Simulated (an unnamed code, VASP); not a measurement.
## Cross-check of SmS between VASP and the unnamed code

Aim: how closely do two programs agree when they are given the same cell, functional and k mesh?

Main program and level: unnamed code; plane waves, with VASP 6.6.1 beside it; zone-centre phonons at PBE, DFT+U.

In doubt: a part-filled 4f shell, where there is one, can sit in one of many states, so energies may not be the lowest and differences between runs may mislead; derivatives with an open 4f shell can jump between states, which bears on forces and vibrations.

**1. Starting point**

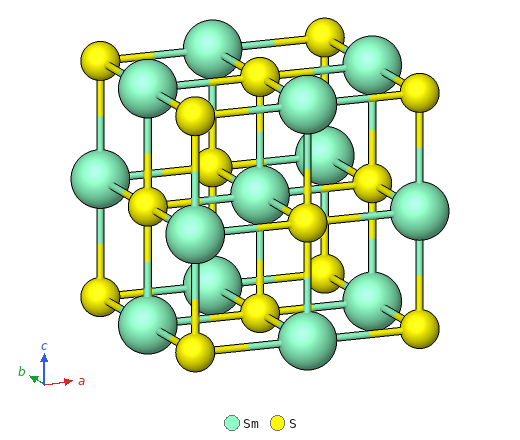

The starting structure, seen slightly off an axis (samarium green, sulfur yellow). This picture shows the conventional cell, with its axes. Some periodic images of atoms are drawn too.

**2. The unnamed code: zone-centre phonons, PBE, DFT+U**

The unnamed code runs on its default PAW (the set named soft_2) files.

Second derivatives magnify differences that forces hide, and they need a tight electronic threshold.

The input, input.yaml:

```yaml
crystal:
  lattice:
    - [0.0, 3.0020856513, 3.0020856513]
    - [3.0020856513, 0.0, 3.0020856513]
    - [3.0020856513, 3.0020856513, 0.0]
  atoms:
    - { symbol: Sm, position: [0.5, 0.5, 0.5], spin: 5.0 }
    - { symbol: S, position: [0.0, 0.0, 0.0] }
hamiltonian:
  xc: pbe
  pseudopotentials: { kind: paw }
  hubbard: { sites: [{ species: Sm, l: f, u_eff: 6.0 }] }
magnetization:
  spin_polarized: true
kpoints:
  mp_grid: { grid: [14, 14, 14] }
scf:
  occupations: { method: methfessel_paxton, width: 0.15 }
phonons:
  method: dfpt
  qpoints: [[0, 0, 0]]
```

Started as:

```console
dft run input.yaml --threads 4 --pin off --max-ram 9216MiB --backend cpu --events-out ev --progress --plain --runs-dir out
```

Numbers of over 12 decimals in the logs are rounded to 6 here.

What it wrote:

```text
Sm: projections on atomic orbitals take those of the free atom [Kr 4d10] 4f6 5s2 5p6 5d0 6s2, of charge +0.00 (hamiltonian.pseudopotentials.projection_atoms); the dataset's partial waves leave at most 1.0e-3 of an orbital's norm unspanned inside its sphere
S: projections on atomic orbitals take those of the free atom [Ne] 3s2 3p4, of charge +0.00 (hamiltonian.pseudopotentials.projection_atoms); the dataset's partial waves leave at most 1.6e-7 of an orbital's norm unspanned inside its sphere
band count auto-derived: 19, from the close of a first SCF at 18 (N_el = 22.0; filled up to band 11; 18 by the electrons, moments and atoms)
Engine: dft, aarch64-unknown-linux-gnu
Pseudopotentials: kind: paw
Pseudopotential: Sm, paw, valence charge 16, recommended cutoff 420 eV (normal), Sm.paw
Pseudopotential: S, paw, valence charge 6, recommended cutoff 420 eV (normal), S.paw
Functional definition: PBE
  parameter kappa = 0.804
  parameter beta = 0.066725
  exchange = pbe_x(kappa = kappa, mu = beta*pi^2/3)
  correlation = pbe_c(beta = beta)
Crystal: 2 atoms, lattice volume = 54.113 Å³
Basis set: ecut = 420 eV, 1067 PW (Γ), exchange–correlation on 60×60×60 points (8 copies of the dense FFT grid, shifted against one another)
Bands: 22, of which v1, the nominal top of the filled ones, is band 11 counted from 1 (10 counted from 0)
Symmetry: 48 space group operations
Space group: Fm-3m (ITA 225), of the structure as read, at distance tolerance 3.8e-5 Å
Magnetic group: BNS 225.116 (UNI 1618), of the structure as read, at distance tolerance 3.8e-5 Å
k-points: 104 of 2744
Non-local potential: Sm, projectors of the file, l = 0: 3, l = 1: 2, l = 2: 2, l = 3: 3
Non-local potential: S, projectors of the file, l = 0: 2, l = 1: 2, l = 2: 2
PAW form: soft (Blöchl's): semilocal exchange-correlation on the pseudo side does not see the compensation charge
PAW one-centre angular grid: Sm, 590 points (default); XC on 64 Gauss nodes
PAW one-centre angular grid: S, 110 points (default); XC on 64 Gauss nodes
Initial density: superposition of atomic densities (chi_scale 0.1, normalization cell, long waves kept (reshape's long-wave potential 0.00 eV rms))
Initial wavefunctions: pseudopotential atomic-orbital guess
Functional: x = pbe(κ = 0.804, μ = 0.219515), c = pbe(β = 0.066725)
Symmetry: 12 space group operations
k-points: 288 of 2744
Initial density: handed on by an earlier stage of this run
SCF 1 converged in 6 iterations: F = -9150.401090 eV  dr2 = 2.25e-8
  greatest PAW one-centre occupation: 0.990 electrons in one spin orbital (limit 2), on the Sm atom at site 0 (counted from 0), in its partial waves of l = 0
Bands: 19, of which v1, the nominal top of the filled ones, is band 11 counted from 1 (10 counted from 0)
k-points: 744 of 2744 (irreducible under 2 space group operations, time reversal used)
Initial density: read from a saved state, or passed on in memory by an earlier SCF of this step, an earlier step, the calling program or the single point that the run made first
Stability of the state it starts from, as read at its close in the collinear treatment: not read, because cold or Methfessel-Paxton smearing, or corrected tetrahedra, fill the levels in a way that the test cannot read (fill_not_monotonic); nothing settles its magnetic order
Starting moments: Σ|m| = 5 μB on 1 of 2 sites; this step starts from the density that it was given
iter 1 solved again at ethr=4.87e-8 eV; its pass at ethr=3.10e-3 eV (dr2=1.07e-5 eV) is discarded
SCF iter   1: F=—  HF=-9150.401090 eV  |F-HF|=—  |Δ(HF+E_count)|=         —  Δρ=8.93e-6 (↑8.93e-6 ↓6.27e-6)  dr2=2.22e-8  dr2_m=2.30e-8  M=6.000 μB ∫|m|=6.128 μB  β_m=0.30  ethr=4.87e-8  ⟨swp⟩=3.3  Hψ=222316  notcnv=0
preconditioner: auto → none  [insulator: Δε(μ)=0.358 eV  Ē_g=13.428 eV  σ=0.150 eV  W_gap=1.06  n_scr=14 (ndim 8)  ℏωp=22.6 eV  f_vac=0.000  D(μ)=-0.00/eV (n_scr^D=0)  ε∞_Penn≈3.8]
SCF iter   2: F=—  HF=-9150.401090 eV  |F-HF|=—  |Δ(HF+E_count)|=   1.84e-7  S|Δr|=    0.00e0  Δρ=6.45e-6 (↑6.45e-6 ↓4.48e-6)  dr2=5.59e-9  dr2_m=1.28e-8  M=6.000 μB ∫|m|=6.128 μB  β_m=0.48  ethr=1.01e-10  ⟨swp⟩=2.2  Hψ=44624  notcnv=0
SCF iter   3: F=—  HF=-9150.401090 eV  |F-HF|=—  |Δ(HF+E_count)|=   3.56e-8  S|Δr|=    0.00e0  Δρ=3.09e-6 (↑3.09e-6 ↓2.07e-6)  dr2=2.69e-9  dr2_m=2.80e-9  M=6.000 μB ∫|m|=6.128 μB  β_m=0.50  ethr=2.54e-11  ⟨swp⟩=2.0  Hψ=44654  notcnv=0
SCF iter   4: F=—  HF=-9150.401090 eV  |F-HF|=—  |Δ(HF+E_count)|=   9.35e-9  S|Δr|=    0.00e0  Δρ=9.41e-7 (↑9.41e-7 ↓4.88e-7)  dr2=1.61e-10  dr2_m=1.88e-10  M=6.000 μB ∫|m|=6.128 μB  β_m=0.75  ethr=1.22e-11  ⟨swp⟩=2.1  Hψ=44744  notcnv=0
SCF iter   5: F=—  HF=-9150.401090 eV  |F-HF|=—  |Δ(HF+E_count)|=   2.58e-9  S|Δr|=    0.00e0  Δρ=8.36e-7 (↑8.36e-7 ↓2.19e-7)  dr2=1.55e-10  dr2_m=1.15e-10  M=6.000 μB ∫|m|=6.128 μB  β_m=0.88  ethr=1.00e-12  ⟨swp⟩=2.0  Hψ=44680  notcnv=0
SCF iter   6: F=—  HF=-9150.401090 eV  |F-HF|=—  |Δ(HF+E_count)|=   3.23e-9  S|Δr|=    0.00e0  Δρ=6.26e-7 (↑6.26e-7 ↓2.81e-7)  dr2=2.08e-10  dr2_m=7.06e-11  M=6.000 μB ∫|m|=6.128 μB  β_m=0.94  ethr=1.00e-12  ⟨swp⟩=2.5  Hψ=49560  notcnv=0
SCF iter   7: F=—  HF=-9150.401090 eV  |F-HF|=—  |Δ(HF+E_count)|=   3.37e-9  S|Δr|=    0.00e0  Δρ=2.40e-7 (↑2.28e-7 ↓2.40e-7)  dr2=8.74e-11  dr2_m=1.15e-11  M=6.000 μB ∫|m|=6.128 μB  β_m=0.83  ethr=1.00e-12  ⟨swp⟩=3.2  Hψ=53288  notcnv=0
SCF iter   8: F=-9150.401090 eV  HF=-9150.401090 eV  |F-HF|=3.64e-12  |Δ(HF+E_count)|=  4.00e-11  S|Δr|=    0.00e0  Δρ=8.25e-8 (↑8.25e-8 ↓5.47e-8)  dr2=1.39e-12  dr2_m=1.92e-12  M=6.000 μB ∫|m|=6.128 μB  ethr=1.00e-12  ⟨swp⟩=4.9  Hψ=128824  notcnv=0
SCF 2 converged in 8 iterations: F = -9150.401090 eV  dr2 = 1.39e-12
this state was not tested for a lower state beside it, because cold or Methfessel-Paxton smearing, or corrected tetrahedra, fill the levels in a way that the test cannot read (fill_not_monotonic; see scf.lower_state_search)
DFPT response loops at Γ: preconditioner auto → Kerker (q_TF=auto, 2.348 Å⁻¹) (partly filled bands, converged f_vac=0.000); β = 1.00, the filter's whole step (`scf.mixing.beta` (0.30) is not read by the response loops under this deck's `scf.mixing.preconditioner`; to damp them name `kerker` or `kerker_dos`, under which they read `scf.mixing.beta`, and type it under 1.00, their step now; both keys bind the ground state too); Broyden in place of MSR1
SCF converged after 8 iterations
Magnetization: 6.0000 μB (14.0000 up, 8.0000 down)
Absolute magnetization: 6.1282 μB (∫|ρ↑−ρ↓|, with the PAW one-centre terms)
Spin contamination: 0.0080 ħ² per cell (⟨S²⟩ above its minimum at these occupations)
Per-site moments (μB) at R_I (Å): [(5.850164, 1.238360), (-0.060542, 1.238360)]
Free energy (F): -9150.401090 eV
Harris-Foulkes:  -9150.401090 eV  (|F-HF|=3.64e-12)
Internal energy: -9150.401150 eV  (E = F + TS)
E sigma→0 (E₀):  -9150.401105 eV
Entropy (-TS):   0.000060 eV (0.030 meV/atom)
Fermi energy:    9.229236 eV
Step filling:    the computed levels leave a gap of 0.3577 eV = 2.4 smearing widths at the electron count; against every level under it full and every level over it empty, smearing changes F+E_penalty+E_count by +0.012 meV and its σ→0 estimate by -3.17e-3 meV
--- Per-component energies (eV) ---
  E_band       = -23.508510
  E_kinetic    = 436.651811
  E_local      = -1762.315281  (includes V_loc(G=0)·N_el)
  E_nonlocal   = 445.691150
  E_hartree    = 691.890959
  E_xc         = -271.267335
  E_vxc        = -277.335717  (∫ρ·V_xc dr)
  E_hubbard    = 0.165963  (on-site DFT+U / exact-exchange correction)
  E_vhub       = -17.619155  (the Hubbard potential's part of the band-sum identity)
  E_paw        = -6834.944537  (= ΣΔE_a)
  E_vpaw       = -232.363261  (= ΣTr[D̂ρ^β])
  E_aug_tail   = 0.000001  (compensation charges beyond the density's cutoff)
  E_ewald      = -1856.273881
  E_smearing   = 0.000060  (= −TS)
  E_closure    = 0.000000  (closes the sum)
  Σ components = -9150.401090   (vs F -9150.401090, Δ=0.00e0)
--- Band table (eV; the first three rows and the last of 1488) ---
  k-point 0 ↑: bands = [... 7 lower, 7.5118, 7.9536, 8.0936, 8.1370, 8.1370, 9.0268, 9.0268, 11.0271, ... 4 higher]
  k-point 1 ↑: bands = [... 7 lower, 7.4120, 7.9450, 8.0941, 8.1199, 8.1318, 8.8890, 8.9325, 11.2002, ... 4 higher]
  k-point 2 ↑: bands = [... 7 lower, 7.1737, 7.9211, 8.0660, 8.1065, 8.1150, 8.6486, 8.7261, 11.3284, ... 4 higher]
  k-point 743 ↓: bands = [... 7 lower, 6.3603, 13.3842, 14.0867, 14.7372, 14.8584, 16.5693, 16.5761, 17.0867, ... 4 higher]
Occupation matrices written to <dir>
--- Phonons (Γ-DFPT): 2 representative perturbations + reference, on 744 of 2744 k-points (Σ response iterations 15) ---
  k mesh reduced under 2 symmetry operations, with k and −k counted as one. Each operation leaves every solved perturbation unchanged. A smaller set is not considered because the run has a Hubbard term
  ASR residual: 3.113e-5 → 0.000e0 eV/Å²; symmetrization residual: 6.209e-6 eV/Å²
  ASR residual per site (eV/Å²): 3.11e-5 2.76e-5
  Γ frequencies (cm⁻¹): 0.00 0.00 0.00 161.73 161.73 166.40
  non-analytic LO–TO correction: not included (Born effective charges unavailable; polar crystals: no LO–TO splitting at Γ)
--- Phonons (arbitrary-q DFPT): 1 explicit q-point ---
  q = [0, 0, 0] (of the zone-centre solve; hermiticity 4.79e-6, symmetrization 3.51e-13): -0.00 0.00 0.00 161.73 161.73 166.40
  sum rule: each row above includes the acoustic sum rule's correction from the zone centre's row sums; it moved no ω² by more than (0.51 cm⁻¹)²
```

The job ended after 3.8 min (4 threads of Arm Neoverse V2, shared host; peak memory 3.6 GiB; 13 min of CPU time).

The column dr2 measures how far the density is from self-consistency, as an energy; F and HF (Harris–Foulkes) agree once it is small.

[end of part 1 of 2]

[Lines on the potential files, build, host, timing and source positions are cut from VASP's logs without a mark.]

[Logs are printed without paths, hosts, clocks, repeated set-up lines and the standing remarks that a program may print on its own settings, such as how far it seeks lower states.]

[Hosts, paths, dates, database ids (printed as entryN), source tags and the programs' standing remarks are cut or masked in the printed files.]
